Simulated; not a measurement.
# GaN (F-43m): phonons and vibrational spectra, part 2 of 3

Task: relax GaN (F-43m), then find its harmonic phonons.

DFT LDA, scalar-relativistic, plane waves, PAW; PAW set soft_1.

So far. Step 3 (Relaxing to small forces for the phonons): The forces vanish by symmetry and the pressure is -0.001 GPa, within the tolerances set. The cell now holds 11.05 Å³/atom. The relaxed cell has a = 4.455 Å (conventional setting).

## Step 4: Zone-centre response

The zone centre comes first: it holds the modes that light can see, as far as symmetry allows. The response to a homogeneous field gives the Born charges and the dielectric tensor, and its change with displacement the Raman tensors.

Contents of input.yaml:

```yaml
crystal:
  lattice:
    - [0.0, 2.2276025128, 2.2276025128]
    - [2.2276025128, 0.0, 2.2276025128]
    - [2.2276025128, 2.2276025128, 0.0]
  atoms:
    - { symbol: Ga, position: [0.0, 0.0, 0.0] }
    - { symbol: "N", position: [0.75, 0.75, 0.75] }
kpoints:
  mp_grid: { grid: [12, 12, 12] }
hamiltonian:
  xc: lda
  pseudopotentials: { kind: paw, paw: { folder: soft_1 }, xc_functional: pbe }
scf:
  occupations: { method: fixed }
output:
  eigenvalues: true
phonons:
  method: dfpt
  dielectric: true
  rigid_motions: translations
  raman: true
```

Run with:

```
> dft run input.yaml --threads 4 --pin off --max-ram 10240MiB --backend cpu --events-out ev --progress --plain --runs-dir out
```

Numbers of over 12 decimals in the logs are rounded to 6 here.

What it wrote:

```text
[...]
Crystal: 2 atoms, lattice volume = 22.108 Å³
Basis set: ecut = 420 eV, 411 PW (Γ), exchange–correlation on 48×48×48 points (8 copies of the dense FFT grid, shifted against one another)
Bands: 13, of which v1, the nominal top of the filled ones, is band 9 counted from 1 (8 counted from 0)
Symmetry: 24 space group operations
k-points: 280 of 1728 (irreducible under 4 space group operations, time reversal used)
[...]
SCF iter   1: F=—  HF=-4082.731356 eV  |F-HF|=—  |Δ(HF+E_count)|=         —  Δρ=1.07e-1  dr2=2.22e0  ethr=3.10e-3  ⟨swp⟩=4.0  Hψ=16111  notcnv=0  defer=370
[...]
SCF iter   8: F=-4082.087849 eV  HF=-4082.087849 eV  |F-HF|=6.55e-11  |Δ(HF+E_count)|=   1.81e-9  Δρ=7.53e-7  dr2=7.51e-11  ethr=1.00e-12  ⟨swp⟩=5.6  Hψ=22421  notcnv=0
SCF 1 converged in 8 iterations: F = -4082.087849 eV  dr2 = 7.51e-11
[...]
NSCF: frozen V_eff on 1 k-points
DFPT response loops at Γ: preconditioner auto → none (the input reference at scf.mixing.eps_inf says where Resta's filter doesn't serve); β = 0.50; Broyden in place of MSR1
── the response to a field inside a basis, on 12×12×12 k-points: an SCF that follows is theirs, and a resumed run solves both again ──
Bands: 10, of which v1, the nominal top of the filled ones, is band 9 counted from 1 (8 counted from 0)
k-points: 182
[...]
Eigensolver: Dense (182 Hₖ)
SCF iter   1: F=—  HF=-4082.089785 eV  |F-HF|=—  |Δ(HF+E_count)|=         —  Δρ=4.95e-4  dr2=9.42e-6  ethr=1.00e-1
[...]
SCF iter   6: F=-4082.089784 eV  HF=-4082.089784 eV  |F-HF|=4.55e-13  |Δ(HF+E_count)|=  9.28e-11  Δρ=4.94e-7  dr2=1.48e-11  ethr=8.57e-12
SCF 1 converged in 6 iterations: F = -4082.089784 eV  dr2 = 1.48e-11
[...]
SCF converged after 8 iterations
Free energy (F): -4082.087849 eV
[...]
Internal energy: -4082.087849 eV  (E = F + TS)
E sigma→0 (E₀):  -4082.087849 eV
Fermi energy:    9.805448 eV
[...]
--- Band table (eV; the first three rows and the last of 280) ---
  k-point 0: bands = [... 5 lower, -3.4683, 9.8054, 9.8054, 9.8054, 11.7667, 20.1474, 20.1474, 20.1474]
  k-point 1: bands = [... 5 lower, -3.4695, 8.9955, 9.7252, 9.7252, 12.3903, 19.7771, 20.2706, 20.2706]
  k-point 2: bands = [... 5 lower, -3.4701, 7.5114, 9.5173, 9.5173, 13.3165, 19.0935, 20.5188, 20.5188]
  k-point 279: bands = [... 5 lower, -1.2721, 3.8936, 5.9120, 5.9422, 15.9946, 18.3826, 20.2309, 20.8609]
--- Phonons (Γ-DFPT): 2 representative perturbations + reference, on 280 of 1728 k-points (Σ response iterations 6) ---
  k mesh reduced under 4 symmetry operations, with k and −k counted as one. Each operation leaves every solved perturbation unchanged. A smaller set is not considered because the run solves the response to a homogeneous field
  ASR residual: 3.851e-4 → 0.000e0 eV/Å²; symmetrization residual: 1.094e-6 eV/Å²
  ASR residual per site (eV/Å²): 3.48e-4 3.85e-4
  Γ frequencies (cm⁻¹): 0.00 0.00 0.00 552.51 552.51 552.51
  ε∞ (high-frequency dielectric tensor):
        5.757653     0.000000     0.000000
        0.000000     5.757653     0.000000
        0.000000     0.000000     5.757653
  ε⁰ (static dielectric tensor: ions relaxed, cell fixed):
       10.088373     0.000000     0.000000
        0.000000    10.088373     0.000000
        0.000000     0.000000    10.088373
  ε⁰ − ε∞ (ionic part):
        4.330720     0.000000     0.000000
        0.000000     4.330720     0.000000
        0.000000     0.000000     4.330720
  softest optical mode at Γ: 552.51 cm⁻¹; the repairs (sum rule, projections) moved no ω² at Γ by more than (2.76 cm⁻¹)²
  Born effective charges Z* (e; rows j = field, columns β = displacement):
    site 0:
         2.63211   -0.00000   -0.00000
         0.00000    2.63211    0.00000
         0.00000    0.00000    2.63211
    site 1:
        -2.63211    0.00000    0.00000
        -0.00000   -2.63211   -0.00000
        -0.00000   -0.00000   -2.63211
  Z* charge neutrality: 5.258e-4 e pre-enforcement
  solved inside a basis spanned on kpoints, on 12×12×12 k-points transformed towards the longest dipole: ε∞ is read to err by 1.5e-2, Z* by 1.4e-2 e (field_mesh: kpoints solves on kpoints); Z* is corrected for what the basis lacks
  Raman tensors (in the event stream and the table raman_tensors.tsv): an entry may err by 2.4e-3 Å², one of the second-order susceptibility by 9.9e-3 pm/V (basis, points and sum rule); their sum over the sites missed zero by 1.063e-5 Å² ahead of its enforcement
  optical modes at Γ without the LO–TO term, one row a degenerate level:
      ω (cm⁻¹)  modes    IR ((D/Å)²/amu)  static Raman (Å⁴/amu)  depolarisation
        552.51      3            41.1103                26.6688           0.750
  optical modes at Γ + LO–TO along q̂ = [1.0000, 0.0000, 0.0000]:
      ω (cm⁻¹)  modes    IR ((D/Å)²/amu)  static Raman (Å⁴/amu)  depolarisation
        552.51      2            27.4068                17.7792           0.750
        731.36      1            13.7034                19.8597           0.750
  optical modes at Γ + LO–TO along q̂ = [0.0000, 1.0000, 0.0000]:
      ω (cm⁻¹)  modes    IR ((D/Å)²/amu)  static Raman (Å⁴/amu)  depolarisation
        552.51      2            27.4068                17.7792           0.750
        731.36      1            13.7034                19.8597           0.750
  optical modes at Γ + LO–TO along q̂ = [0.0000, 0.0000, 1.0000]:
      ω (cm⁻¹)  modes    IR ((D/Å)²/amu)  static Raman (Å⁴/amu)  depolarisation
        552.51      2            27.4068                17.7792           0.750
        731.36      1            13.7034                19.8597           0.750
```

The job ended after 56 s (4 threads of Intel Xeon Platinum 8488C (Sapphire Rapids), shared host; peak memory 1.1 GiB; 3.5 min of CPU time).

Reading the cycles: dr2 is the Hartree energy of the density residual (eV), the measure of convergence; HF is the Harris–Foulkes estimate of the energy, which meets the free energy F at convergence.

This step gave:

| Quantity | Value |
| --- | --- |
| sum-rule residual before enforcement | 3.85e-4 eV/Å² |
| miss of the charge sum rule | 5.26e-4 e |
| estimated error of the dielectric tensor | 0.01516 |
| estimated error of the Born charges | 0.01372 e |
| point group | -43m |
| highest optical mode at the zone centre (no LO-TO term) | 552.5 cm⁻¹ |
| lowest optical zone-centre mode | 552.5 cm⁻¹ |
| mean high-frequency dielectric constant | 5.758 |
| largest Born charge (third of the trace) | 2.632 e |
| mean static dielectric constant | 10.09 |
| top of the zone-centre spectrum with the field | 731.4 cm⁻¹ |

Without the LO-TO term. Patterns of degenerate modes are one choice out of their space. Modes at Γ, with each element's share of the kinetic energy:

| mode | frequency (cm⁻¹) | symmetry | Ga % | N % |
| --- | --- | --- | --- | --- |
| 1 | 0.0 | acoustic | 83 | 17 |
| 2 | 0.0 | acoustic | 83 | 17 |
| 3 | 0.0 | acoustic | 83 | 17 |
| 4 | 552.5 | T2 | 17 | 83 |
| 5 | 552.5 | T2 | 17 | 83 |
| 6 | 552.5 | T2 | 17 | 83 |

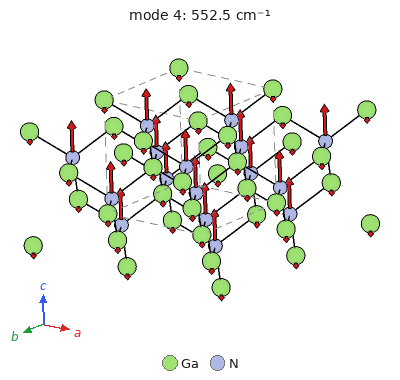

Displacement patterns of mode 4 at Γ; arrows are exaggerated. Bonds to atoms that aren't drawn are left out. 2×2×1 conventional cells are drawn. Some periodic images of atoms are drawn too.

Optical modes at the zone centre, without and with the macroscopic field of the longitudinal modes; each column is sorted by frequency, so a row need not hold one and the same mode. Modes with and without the field, by row:

| rank among optical modes | no field (cm⁻¹) | q along (1, 0, 0) (cm⁻¹) |
| --- | --- | --- |
| 1 | 552.5 | 552.5 |
| 2 | 552.5 | 552.5 |
| 3 | 552.5 | 731.4 |

Born charge (rows field, columns displacement) (e), principal values of the symmetric part by kind of site:

| atom | atoms with these values | low | middle | high | mean |
| --- | --- | --- | --- | --- | --- |
| Ga1 | 1 | 2.63 | 2.63 | 2.63 | 2.63 |
| N2 | 1 | -2.63 | -2.63 | -2.63 | -2.63 |

In full for N2:

```
-2.63  0.00  0.00
 0.00 -2.63  0.00
 0.00  0.00 -2.63
```

High-frequency dielectric tensor:

```
5.76 0.00 0.00
0.00 5.76 0.00
0.00 0.00 5.76
```

Static dielectric tensor (ions relaxed, fixed cell):

```
10.09  0.00  0.00
 0.00 10.09  0.00
 0.00  0.00 10.09
```

Transverse modes. Lines of the infrared spectrum (strongest = 100):

| position (cm⁻¹) | label | relative intensity |
| --- | --- | --- |
| 552 | T2 | 100 |

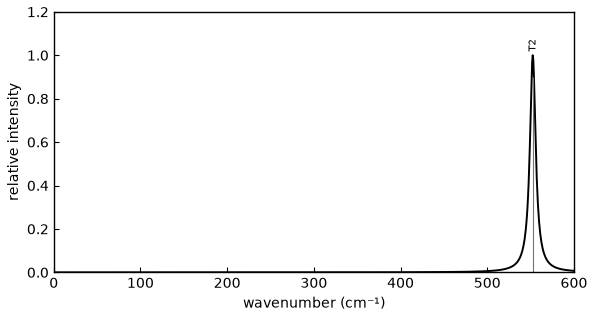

The infrared spectrum, broadened with Lorentzians of width 8 cm⁻¹; bars mark the lines.

Activity x (w_L - w)^4 (n + 1)/w, 532 nm, 300 K; the tensors are static ones, while 532 nm light lies above the computed direct gap, where resonance would change the heights; modes without the macroscopic field alone. Lines of the Raman spectrum (strongest = 100):

| position (cm⁻¹) | label | relative intensity |
| --- | --- | --- |
| 552 | T2 | 100 |

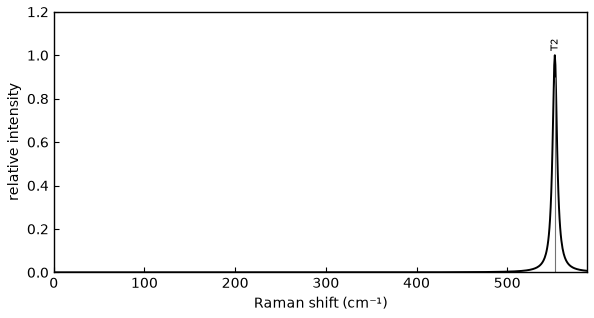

The Raman spectrum, broadened with Lorentzians of width 6 cm⁻¹; bars mark the lines.

Static second-order susceptibility (pm/V), twice the coefficient d of second-harmonic generation. Second order susceptibility, by row:

| field along | xx | yy | zz | yz | xz | xy |
| --- | --- | --- | --- | --- | --- | --- |
| x | 0 | 0 | 0 | -8.35 | 0 | 0 |
| y | 0 | 0 | 0 | 0 | -8.35 | 0 |
| z | 0 | 0 | 0 | 0 | 0 | -8.35 |

Before it was imposed, the acoustic sum rule was missed by 3.9e-4 eV/Å² and the charge sum rule by 5.3e-4 e. Small misses are needed for a sound result but don't prove that mesh and cutoff are converged. The lowest optical mode is real, 553 cm⁻¹.

## Step 5: The dispersion

Stability and thermal properties need the whole zone. Linear response on a 4×4×4 q mesh gives force constants as far as a supercell of that size would, and the tensors from the zone-centre run are typed in so that the long-range dipole term is interpolated apart.

input.yaml, the sections that differ from step 4:

```yaml
phonons:
  method: dfpt
  qmesh: [4, 4, 4]
  temperatures: { t_max: 1000, t_step: 50 }
  qpath:
    path:
      - [[0.0, 0.0, 0.0], [-0.5, -0.5, 0.0], [-0.375, -0.375, 0.25]]
      - [[-0.375, 0.0, 0.375], [0.0, 0.0, 0.0], [0.0, 0.0, 0.5], [-0.5, -0.25, 0.25], [-0.5, -0.5, 0.0]]
    npoints: 10
  non_analytic_term:
    high_frequency_dielectric_tensor: [[5.7577, 0.0, 0.0], [0.0, 5.7577, 0.0], [0.0, 0.0, 5.7577]]
    born_effective_charges:
      - { species: Ga, tensor: [[2.6321, 0.0, 0.0], [0.0, 2.6321, 0.0], [0.0, 0.0, 2.6321]] }
      - { species: "N", tensor: [[-2.6321, 0.0, 0.0], [0.0, -2.6321, 0.0], [0.0, 0.0, -2.6321]] }
    source: "zone-centre run at this cell"
# crystal, kpoints, hamiltonian, scf, output: as in step 4
```

What it wrote:

```text
Warning: phonons: the dynamical matrix that this run interpolates holds no multipole term above the dipole-dipole one, and a site of this crystal is no centre of inversion, so its interpolated transverse optical and acoustic branches and sound speeds can stay off near Gamma, and the density of states and the thermodynamics with them. What a run solves at a wave vector of phonons.qpoints, Gamma apart, where the deck admits one, is free of this, and under fd what a larger phonons.supercell samples
[...]
Crystal: 2 atoms, lattice volume = 22.108 Å³
Basis set: ecut = 420 eV, 411 PW (Γ), exchange–correlation on 48×48×48 points (8 copies of the dense FFT grid, shifted against one another)
Bands: 13, of which v1, the nominal top of the filled ones, is band 9 counted from 1 (8 counted from 0)
Symmetry: 24 space group operations
k-points: 72 of 1728 (time reversal used)
[...]
SCF iter   1: F=—  HF=-4082.731356 eV  |F-HF|=—  |Δ(HF+E_count)|=         —  Δρ=1.07e-1  dr2=2.22e0  ethr=3.10e-3  ⟨swp⟩=4.0  Hψ=4138  notcnv=0  defer=90
[...]
SCF iter   9: F=-4082.087849 eV  HF=-4082.087849 eV  |F-HF|=9.09e-13  |Δ(HF+E_count)|=  1.55e-11  Δρ=4.64e-8  dr2=1.84e-13  ethr=1.00e-12  ⟨swp⟩=6.1  Hψ=4873  notcnv=0
SCF 1 converged in 9 iterations: F = -4082.087849 eV  dr2 = 1.84e-13
[...]
DFPT response loops at q = (0, 0, 0) (fractional): preconditioner auto → none (the input reference at scf.mixing.eps_inf says where Resta's filter doesn't serve); β = 0.50; Broyden in place of MSR1
[...]
SCF converged after 9 iterations
Free energy (F): -4082.087849 eV
[...]
Internal energy: -4082.087849 eV  (E = F + TS)
E sigma→0 (E₀):  -4082.087849 eV
Fermi energy:    9.805453 eV
[...]
--- Band table (eV; the first three rows and the last of 72) ---
  k-point 0: bands = [... 5 lower, -3.4683, 9.8055, 9.8055, 9.8055, 11.7667, 20.1474, 20.1474, 20.1474]
  k-point 1: bands = [... 5 lower, -3.4695, 8.9955, 9.7253, 9.7253, 12.3903, 19.7771, 20.2706, 20.2706]
  k-point 2: bands = [... 5 lower, -3.4701, 7.5114, 9.5173, 9.5173, 13.3165, 19.0935, 20.5188, 20.5188]
  k-point 71: bands = [... 5 lower, -1.2721, 3.8936, 5.9120, 5.9422, 15.9946, 18.3826, 20.2309, 20.8609]
--- Phonons (Γ-DFPT): 2 representative perturbations + reference (Σ response iterations 6) ---
  ASR residual: 4.227e-5 → 0.000e0 eV/Å²; symmetrization residual: 9.842e-7 eV/Å²
  ASR residual per site (eV/Å²): 4.23e-5 1.04e-5
  Γ frequencies (cm⁻¹): 0.00 0.00 0.00 552.51 552.51 552.51
--- Phonons (arbitrary-q DFPT): 8 irreducible q on the 4×4×4 mesh ---
  q = [0.0000, 0.0000, 0.0000] (star 1, of the zone-centre solve; hermiticity 1.50e-7, symmetrization 1.99e-12): -0.00 -0.00 0.00 552.51 552.51 552.51
  q = [0.0000, 0.0000, 0.2500] (star 8, 2 solved perturbations on 936 of 1728 k-point pairs; hermiticity 1.28e-7, symmetrization 7.03e-13): 104.40 104.40 240.15 566.76 566.76 716.16
[...]
q = [0.0000, 0.2500, 0.2500] (star 6, 4 solved perturbations in 1608 linear systems a pass and spin channel, the states on 510 of 1728 k-point pairs; hermiticity 1.53e-7, symmetrization 1.48e-13): 150.05 150.05 235.04 589.81 589.81 715.23
[...]
sum rule: each row above includes the acoustic sum rule's correction from the zone centre's row sums; it moved no ω² by more than (0.45 cm⁻¹)²
  mesh force constants: q→R imaginary residual 4.32e-18; ASR residual 4.227e-5 → 0.000e0 eV/Å²; symmetrization residual 1.066e-14 eV/Å²
  interpolated dispersion: 63 rows × 6 modes
  density of states and harmonic sums: on the 24×24×24 q-mesh, interpolated from the force constants of a 4×4×4 supercell (with the dipole–dipole term of supplied tensors)
  largest difference from the sums on the solved wave vectors: F 8.66e-3 eV, S 1.27e-5 and C_V 3.97e-6 eV/K
  zero-point energy: 0.157479 eV/cell   skipped modes (ω ≤ 0): 3   left out of the sums: 3.62e-5 of the cell's modes: C_V's classical limit lies that fraction below 3 k_B per atom; for a crystal, a wire or a layer, F and S can be off by more, and a phonons.interpolated_qmesh denser along its periods is the remedy for the sampling
```

Run time: 1.9 min. Hardware: 4 threads; peak memory 1.6 GiB; 6.9 min of CPU time.

This step gave:

- sum-rule residual before enforcement: 4.23e-5 eV/Å²
- lowest frequency on the path: 0 cm⁻¹
- highest frequency on the path or at a solved wavevector: 731.4 cm⁻¹
- mean frequency: 423.4 cm⁻¹
- Debye temperature (second moment): 886 K
- logarithmic mean frequency: 356.2 cm⁻¹
- lowest mode on the q mesh (acoustic modes at Γ apart): 104.4 cm⁻¹
- zero-point energy per atom: 78.74 meV
- heat capacity at 300 K: 17.46 J/(mol atoms K)
- vibrational entropy at 300 K: 16.08 J/(mol atoms K)
- edges of the widest gap between branches, on path and mesh: 346.7, 552.5 cm⁻¹

Frequencies (cm⁻¹) solved at each irreducible wavevector; negative means imaginary. Frequencies by wavevector, by row:

| q in reciprocal lattice units | star | mode 1 | mode 2 | mode 3 | mode 4 | mode 5 | mode 6 |
| --- | --- | --- | --- | --- | --- | --- | --- |
| 0 0 0 | 1 | 0 | 0 | 0 | 552.5 | 552.5 | 552.5 |
| 0 0 0.25 | 8 | 104.4 | 104.4 | 240.2 | 566.8 | 566.8 | 716.2 |
| 0 0 -0.5 | 4 | 137.5 | 137.5 | 341.2 | 576.5 | 576.5 | 698.1 |
| 0 0.25 0.25 | 6 | 150.1 | 150.1 | 235 | 589.8 | 589.8 | 715.2 |
| 0 0.25 -0.5 | 24 | 173.5 | 215.5 | 309.2 | 598.8 | 629.6 | 691.4 |
| 0 0.25 -0.25 | 12 | 148.4 | 215.4 | 284.8 | 579.6 | 630.8 | 696.3 |
| 0 -0.5 -0.5 | 3 | 193.3 | 193.3 | 346.7 | 615.8 | 615.8 | 688.6 |
| 0.25 -0.5 -0.25 | 6 | 211.1 | 245 | 301.8 | 627.5 | 638.2 | 681.7 |

Interpolated from a 4×4×4 q mesh, with the LO-TO term (at Γ the limit along the path; where Γ stands inside the path, tables give the limit on arrival). Phonon branches along the path, in cm⁻¹:

| point | branch 1 | branch 2 | branch 3 | branch 4 | branch 5 | branch 6 |
| --- | --- | --- | --- | --- | --- | --- |
| Γ | 0 | 0 | 0 | 552 | 552 | 731 |
| X | 193 | 193 | 347 | 616 | 616 | 689 |
| U | 183 | 238 | 316 | 603 | 645 | 688 |
| jump to K | 183 | 238 | 316 | 603 | 645 | 688 |
| Γ | 0 | 0 | 0 | 552 | 552 | 731 |
| L | 138 | 138 | 341 | 576 | 576 | 698 |
| W | 211 | 245 | 302 | 628 | 638 | 682 |
| X | 193 | 193 | 347 | 616 | 616 | 689 |

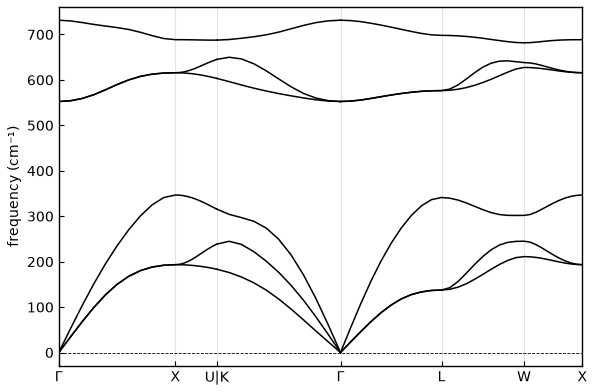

Phonon branches along the path.

(Part 2 of 3 ends here.)

[Logs are printed without paths, hosts, clocks, repeated set-up lines and the standing remarks that a program may print on its own settings, such as how far it seeks lower states.]

[Hosts, paths, dates, database ids (printed as entryN), source tags and the programs' standing remarks are cut or masked in the printed files.]
